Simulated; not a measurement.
# EuAg₂: which moments are parallel?

EuAg₂, orthorhombic, space group Imma (No. 74). Collinear spins, PBEsol+U. Red arrows stand for moments up, blue ones for moments down; the arrows' direction in space is only a way to draw them. Other atoms are drawn small. Thin lines mark a cell that repeats in the calculation.

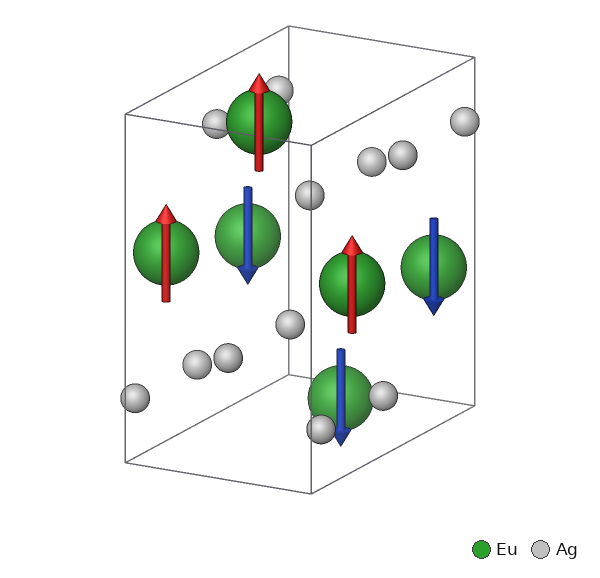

The Eu atoms carry 6.94 μB each, as the program attributes them to the atoms. Counted once each, as many moments point up as down, so the order is antiferromagnetic; the picture shows some atoms more than once. Seen from any one Eu atom, both Eu at 3.82 Å are antiparallel; both Eu at 4.20 Å are parallel; both Eu at 4.79 Å are parallel. Whether this order is the lowest in energy takes runs of other orders to tell.

Run time: 4.2 min on 4 threads of Arm Neoverse V2, shared host (SCF, PBEsol+U, spin-polarised, EuAg2, 12 atoms, k-mesh 4×8×8, cutoff 420 eV).
